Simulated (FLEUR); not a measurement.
# Magnetic state of HoSb from several starts, part 3 of 3

A self-consistent run ends on one state, which hangs on the start. Several orders of HoSb are started in FLEUR and their energies compared.

FLEUR MaX-R8.1; PBE with U = 6 eV on Ho f; all-electron FLAPW, Dirac cores, scalar-relativistic bands.

So far, largest spin moment in the muffin-tin sphere (μB): step 2 (start 1: ferro +) 4.02; step 3 (start 2: antiferro q=(0,1/2,1/2) +-) 4.02; step 4 (order 3, typed as antiferro q=(0,0,1/2) +-) 4.03.

## (6) Spin–orbit coupling, moments along [001]

Level of this step: PBE with U = 6 eV on Ho f; all-electron FLAPW, Dirac cores, scalar-relativistic bands with spin-orbit coupling (FLEUR).

Spin–orbit coupling ties the spins to the lattice and lets orbital moments form.

A new self-consistent run of the start antiferro q=(0,0,1/2) +-, with the moments along z. Here n_mmp_mat seeds f states of whole m by Hund's three rules.

The input, inp.xml:

```
<?xml version="1.0" encoding="UTF-8" standalone="no"?>
<fleurInput fleurInputVersion="0.39">
   <comment>
      HoSb
   </comment>
   <calculationSetup>
      <cutoffs Kmax="3.6" Gmax="10.8" GmaxXC="10.8" numbands="152"/>
      <scfLoop itmax="130" minDistance="0.0001" maxIterBroyd="15" imix="Anderson" alpha="0.05" precondParam="0.0" spinf="2.0" sdNocoIR="T"/>
      <coreElectrons ctail="T" frcor="F" kcrel="0" coretail_lmax="0"/>
      <xcFunctional name="pbe" relativisticCorrections="F"/>
      <magnetism jspins="2"/>
      <soc l_soc="T" theta="0.0" phi="0.0" spav="F"/>
      <expertModes spex="0" secvar="F"/>
      <geometryOptimization l_f="F" forcealpha="1.0" forcemix="BFGS" epsdisp="0.00001" epsforce="0.00001"/>
      <ldaU l_linMix="F" mixParam="0.05" spinf="1.0"/>
   </calculationSetup>
   <cell>
      <bzIntegration valenceElectrons="72.0" mode="hist" fermiSmearingEnergy="0.00293995">
         <kPointListSelection listName="default-1"/>
         <xi:include xmlns:xi="http://www.w3.org/2001/XInclude" href="kpts.xml"> </xi:include>
      </bzIntegration>
      <xi:include xmlns:xi="http://www.w3.org/2001/XInclude" href="sym.xml"> </xi:include>
      <bulkLattice scale="1.0">
         <bravaisMatrix>
            <row-1>    0.0000000000000000     5.7920105718989996     5.7920105718989996</row-1>
            <row-2>    5.7920105718989996     0.0000000000000000     5.7920105718989996</row-2>
            <row-3>   11.5840211437979992    11.5840211437979992     0.0000000000000000</row-3>
         </bravaisMatrix>
      </bulkLattice>
   </cell>
   <atomSpecies>
      <species name="Holmium (H4.000" element="Ho" atomicNumber="67">
         <mtSphere radius="2.8" gridPoints="925" logIncrement="0.014"/>
         <atomicCutoffs lmax="10" lnonsphr="8"/>
         <electronConfig flipSpins="F">
            <coreConfig>(1s1/2) (2s1/2) (2p1/2) (2p3/2) (3s1/2) (3p1/2) (3p3/2) (4s1/2) (3d3/2) (3d5/2) (4p1/2) (4p3/2) (4d3/2) (4d5/2)</coreConfig>
            <valenceConfig>(5s1/2) (5p1/2) (5p3/2) (6s1/2) (4f5/2) (4f7/2)</valenceConfig>
            <stateOccupation state="(4f5/2)" spinUp="3.0" spinDown="1.7142857142857"/>
            <stateOccupation state="(4f7/2)" spinUp="4.0" spinDown="2.2857142857143"/>
         </electronConfig>
         <energyParameters s="6" p="6" d="5" f="4"/>
         <ldaU l="3" U="6.0" J="0.0" l_amf="F"/>
         <lo type="SCLO" l="0" n="5" eDeriv="0"/>
         <lo type="SCLO" l="1" n="5" eDeriv="0"/>
      </species>
      <species name="Holmium (H-4.000" element="Ho" atomicNumber="67">
         <mtSphere radius="2.8" gridPoints="925" logIncrement="0.014"/>
         <atomicCutoffs lmax="10" lnonsphr="8"/>
         <electronConfig flipSpins="F">
            <coreConfig>(1s1/2) (2s1/2) (2p1/2) (2p3/2) (3s1/2) (3p1/2) (3p3/2) (4s1/2) (3d3/2) (3d5/2) (4p1/2) (4p3/2) (4d3/2) (4d5/2)</coreConfig>
            <valenceConfig>(5s1/2) (5p1/2) (5p3/2) (6s1/2) (4f5/2) (4f7/2)</valenceConfig>
            <stateOccupation state="(4f5/2)" spinUp="1.7142857142857" spinDown="3.0"/>
            <stateOccupation state="(4f7/2)" spinUp="2.2857142857143" spinDown="4.0"/>
         </electronConfig>
         <energyParameters s="6" p="6" d="5" f="4"/>
         <ldaU l="3" U="6.0" J="0.0" l_amf="F"/>
         <lo type="SCLO" l="0" n="5" eDeriv="0"/>
         <lo type="SCLO" l="1" n="5" eDeriv="0"/>
      </species>
      <species name="Antimony (Sb)" element="Sb" atomicNumber="51">
         <mtSphere radius="2.8" gridPoints="925" logIncrement="0.014"/>
         <atomicCutoffs lmax="10" lnonsphr="8"/>
         <electronConfig flipSpins="F">
            <coreConfig>(1s1/2) (2s1/2) (2p1/2) (2p3/2) (3s1/2) (3p1/2) (3p3/2) (4s1/2) (3d3/2) (3d5/2) (4p1/2) (4p3/2)</coreConfig>
            <valenceConfig>(5s1/2) (4d3/2) (4d5/2) (5p1/2) (5p3/2)</valenceConfig>
            <stateOccupation state="(5p1/2)" spinUp="0.500000" spinDown="0.500000"/>
            <stateOccupation state="(5p3/2)" spinUp="1.000000" spinDown="1.000000"/>
         </electronConfig>
         <energyParameters s="5" p="5" d="5" f="4"/>
         <lo type="SCLO" l="2" n="4" eDeriv="0"/>
      </species>
   </atomSpecies>
   <atomGroups>
      <atomGroup species="Holmium (H4.000">
         <relPos label="                   1">.0000000000 .0000000000 .0000000000</relPos>
         <force calculate="T" relaxXYZ="TTT"/>
      </atomGroup>
      <atomGroup species="Holmium (H-4.000">
         <relPos label="                   2">.0000000000 .0000000000 1.000/2.000</relPos>
         <force calculate="T" relaxXYZ="TTT"/>
      </atomGroup>
      <atomGroup species="Antimony (Sb)">
         <relPos label="                   3">1.000/2.000 1.000/2.000 1.000/4.000</relPos>
         <relPos label="                   4">1.000/2.000 1.000/2.000 -1.000/4.000</relPos>
         <force calculate="T" relaxXYZ="TTT"/>
      </atomGroup>
   </atomGroups>
   <output dos="F" band="F" slice="F">
      <bandDOS minEnergy="-.5*Htr" maxEnergy="0.5*Htr" sigma="0.015" storeEVData="T"/>
      <plotting iplot="0" polar="F">
         <plot TwoD="T" vec1="  1.0  0.0  0.0" vec2="  0.0  1.0  0.0" vec3="  0.0  0.0  1.0" zero="  0.0  0.0  0.0" file="plot"/>
      </plotting>
      <moessbauerParams electricFieldGradient="F" isomerShift="F" coreHyperfine="F" valenceHyperfine="F"/>
   </output>
</fleurInput>
```

The input, crystal.txt:

```
HoSb
&input film=F cartesian=F /
0.00000000000  3.06500000000  3.06500000000
3.06500000000  0.00000000000  3.06500000000
6.13000000000  6.13000000000  0.00000000000
1.8897261246
1.0 1.0 1.0

4
67 0.00000000000  0.00000000000  0.00000000000 : 4.000
67 0.00000000000  0.00000000000  0.50000000000 : -4.000
51 0.50000000000  0.50000000000  0.25000000000
51 0.50000000000  0.50000000000  0.75000000000

&soc 0.0000000 0.0000000 /
&kpt div1=6 div2=6 div3=3 gamma=T /
```

The run is started by

```bash
OMP_NUM_THREADS=1 inpgen -f crystal.txt > inpgen.log  # inp.xml is then edited as shown
OMP_NUM_THREADS=1 mpirun -n 4 fleur_MPI > fleur.log
```

What it wrote:

```text
[banner, memory and clock lines left out]
Welcome to FLEUR        (www.flapw.de)
      MaX-Release 8.1          (www.max-centre.eu)

 ========== k-point set info ==========
 Selected k-point list: default-1
 k-point list type: mesh
 6 x 6 x 3
 Number of k points: 56

 [... set-up left out ...]
 Iteration:     1   Distance:      31.28638659 me/bohr^3
 Iteration:     2   Distance:      25.90248915 me/bohr^3
 Iteration:     3   Distance:      24.26828444 me/bohr^3
 Iteration:     4   Distance:      21.33642173 me/bohr^3
 Iteration:     5   Distance:      17.73953447 me/bohr^3
 Iteration:     6   Distance:      31.97411381 me/bohr^3
 Iteration:     7   Distance:      48.31036113 me/bohr^3
 Iteration:     8   Distance:      15.28179374 me/bohr^3
[... lines left out ...]
[... 38 iterations left out ...]
[... lines left out ...]
 Iteration:    53   Distance:       0.11890534 me/bohr^3
 Iteration:    54   Distance:       0.04348103 me/bohr^3
 Iteration:    55   Distance:       0.04800184 me/bohr^3
 Iteration:    56   Distance:       0.06814049 me/bohr^3
 Iteration:    57   Distance:       0.07819096 me/bohr^3
 Iteration:    58   Distance:       0.05947925 me/bohr^3

--- out.xml (last complete iteration) ---
<iteration numberForCurrentRun="   58" overallNumber="   58">
         [... left out ...]
         <bandgap value="0.0004137037" units="eV"/>
         <sumValenceSingleParticleEnergies value="-25.8049877825" units="Htr"/>
         <FermiEnergy value="0.2752536251" units="Htr"/>
         [... left out ...]
         <magneticMomentsInMTSpheres units="muBohr">
            <globalMagMoment atomType="1" vec="0.00000   0.00000   3.97847"/>
            <globalMagMoment atomType="2" vec="0.00000   0.00000  -3.97916"/>
            <globalMagMoment atomType="3" vec="0.00000   0.00000   0.00001"/>
         </magneticMomentsInMTSpheres>
         <orbitalMomentsInMTSpheres units="muBohr">
            <globalMagMoment atomType="1" vec="-0.00019  -0.00019   5.88297"/>
            <globalMagMoment atomType="2" vec="0.00020   0.00020  -5.88374"/>
            <globalMagMoment atomType="3" vec="0.00000   0.00000   0.00001"/>
         </orbitalMomentsInMTSpheres>
         [... left out ...]
         <totalEnergy value="   -38224.5549886281" units="Htr">
            <sumOfEigenvalues value="   -23356.3260843585">
               <coreElectrons value="-23330.5210965759"/>
               <valenceElectrons value="-25.8049877825"/>
            </sumOfEigenvalues>
         [... left out ...]
            <freeEnergy value="-38224.5563217466"/>
            <extrapolationTo0K value="-38224.5556551873"/>
         </totalEnergy>
         [... left out ...]
         <ldaUDensityMatrixConvergence>
            <distance spin="1" distance="0.005875"/>
            <distance spin="2" distance="0.006412"/>
         </ldaUDensityMatrixConvergence>
         <densityConvergence units="me/bohr^3">
            <chargeDensity spin="1" distance="0.0380248309"/>
            <chargeDensity spin="2" distance="0.0443498749"/>
            <overallChargeDensity distance="0.0594792544"/>
            <spinDensity distance="0.0573394859"/>
         </densityConvergence>
      </iteration>
```

Run time: 21 min. Hardware: 4 MPI ranks of Intel Xeon 6975P-C (Granite Rapids), shared host; peak memory 1.1 GiB.

The run was cut off at its time limit.

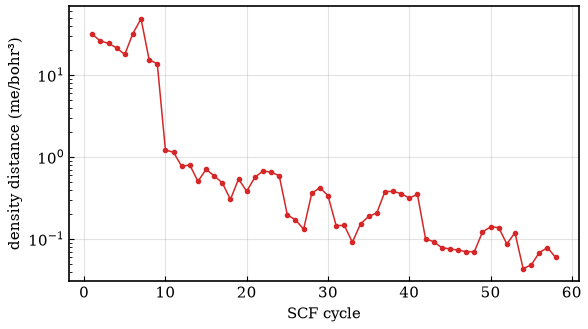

Distance of input and output densities by cycle.

After 58 cycles the density distance stands at 0.059 me/bohr³, above the threshold of 0.0001.

## (7) What came out

```json
{
  "lowest state found": "antiferromagnetic (typed antiferro q=(0,0,1/2) +-)",
  "largest site spin moment": "4.03 μB",
  "next finished state": "ferromagnetic, 1.37 meV a seeded atom higher"
}
```

The lowest state found is antiferromagnetic, reached from the start antiferro q=(0,0,1/2) +-, with moments up to 4.03 μB. The two lowest states lie so close that the mesh, the functional or spin–orbit coupling could swap them. The self-consistent run with spin–orbit coupling gave no result. This is the lowest of 3 finished starts, no proof of the ground state. Open f shells have many stationary orbital fillings, so the state need not be the lowest, and spin-only moments miss the orbital part.

[Logs and program files are shortened in this print: banners, set-up blocks, solver, clock and traceback lines can be left out without a mark of their own.]

[Logs are printed without paths, hosts, clocks, repeated set-up lines and the standing remarks that a program may print on its own settings, such as how far it seeks lower states.]

[Hosts, paths, dates, database ids (printed as entryN), source tags and the programs' standing remarks are cut or masked in the printed files.]

[Where a cell is said to come from a database of computed structures, the database is the Materials Project.]
